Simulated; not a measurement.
## Electronic structure of Al$_{7}$In$_{8}$Sb$_{16}$ (cell charge −3, with a compensating background) (cell with a defect) in real space

```
CELL_PARAMETERS angstrom
-9.07664 0.00000 6.43071
0.00000 9.07664 -6.43071
0.00000 -9.07664 -6.43071
ATOMIC_POSITIONS crystal
Al 0.00057 0.99258 0.98965
Al 0.00057 0.48991 0.49220
Al 0.00057 0.75038 0.25011
Al 0.49802 0.50840 0.00799
Al 0.50056 0.75042 0.75003
Al 0.50055 0.25047 0.25007
Al 0.50319 0.01093 0.51056
In 0.25543 0.73955 0.00242
In 0.25540 0.50276 0.23901
In 0.23717 0.99803 0.75253
In 0.23715 0.25290 0.49768
In 0.76383 0.01627 0.26101
In 0.74559 0.24790 0.98413
In 0.76384 0.76137 0.51590
In 0.74560 0.48456 0.74746
Sb 0.00048 0.75278 0.00577
Sb 0.00053 0.50605 0.25243
Sb 0.00049 0.03550 0.76524
Sb 0.00050 0.26556 0.53523
Sb 0.50093 0.00889 0.26066
Sb 0.50005 0.26062 0.00803
Sb 0.50090 0.76098 0.50841
Sb 0.50009 0.50841 0.76021
Sb 0.24838 0.73982 0.73985
Sb 0.23071 0.46545 0.96492
Sb 0.24727 0.99472 0.49436
Sb 0.24840 0.24029 0.23949
Sb 0.75269 0.99244 0.99163
Sb 0.77053 0.23529 0.73486
Sb 0.75391 0.74806 0.24770
Sb 0.75275 0.49202 0.49203
```

The program warned that a starting moment wasn't kept; spin-polarised, but the moments vanished.

Theory: DFT PBE, scalar-relativistic, plane waves, PAW.

The density is the valence pseudo-density of a PAW calculation; it isn't the true density close to the nuclei.

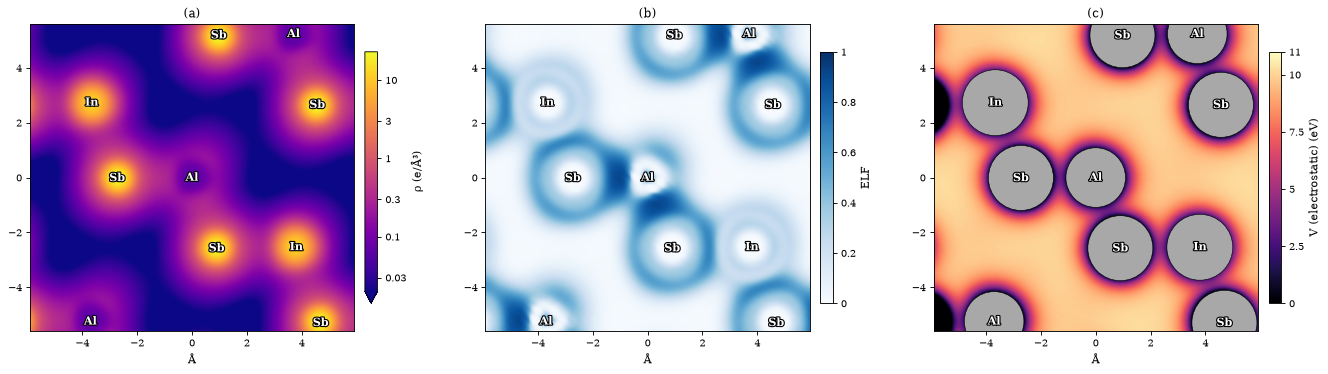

Figure 1. (a) valence pseudo-density; (b) ELF; (c) electrostatic potential energy of an electron on the (010) plane of the calculation cell. Grey discs cover the atomic cores in the potential map.

> Interpret the plot.

The plane passes through Al, In and Sb nuclei.
Al–Sb (2.73 Å): ρ is about 0.38 e/Å³ halfway; the ELF peaks at about 0.90 between the atoms, as expected for a shared electron pair.
In–Sb (2.90 Å): the density is about 0.32 e/Å³ at the midpoint; the ELF peaks at about 0.65 between the atoms.
Between the atoms the lowest density in this plane is 0.01 e/Å³.
Outside the cores the potential energy rises away from the atoms and is highest about 2.7 Å from the nearest atoms; its zero is arbitrary.

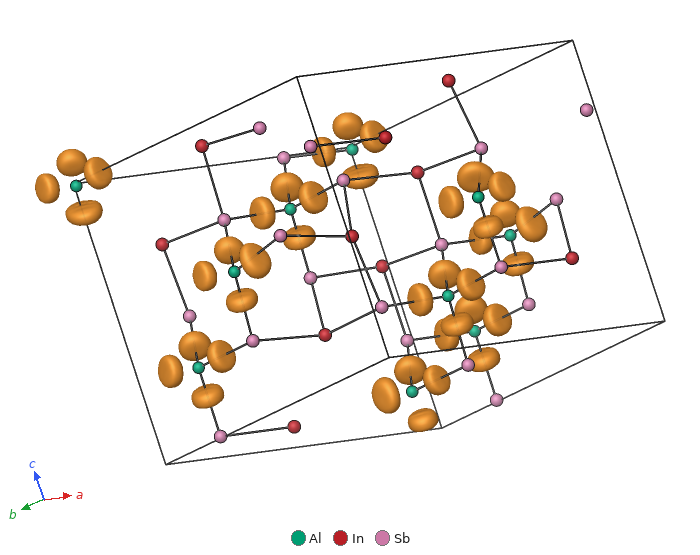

Figure 2. Isosurface of the ELF at 0.8 (orange), seen at an oblique angle. Core shells and regions of very low density are left out. Sticks mark near contacts.

> Where are the electrons localised?

The ELF exceeds this value in 28 regions between bonded Al–Sb atoms (shared pairs), counted in one cell of 31 atoms. Regions shared between cells count once. Profiles from the grid: Al–Sb (2.69 Å): the ELF is about 0.80 at the midpoint. In–Sb (2.84 Å): the ELF is about 0.60 at the midpoint.

> Does the calculation give a band gap?

It is gapped, with a Kohn–Sham gap of 1.2 eV on the k-point mesh, an upper bound to the gap of this method.

The PBE relaxation behind this (31 atoms in its input) took 6.8 min of wall time on 4 threads of Intel Xeon Platinum 8259CL (Skylake/Cascade Lake), with a peak memory of 4.7 GiB. The command was `dft run input.yaml --threads 4 --pin off --max-ram 10240MiB --backend cpu --events-out ev --progress --plain --runs-dir out`. The host was shared, so the time is rough. The program was a development build.
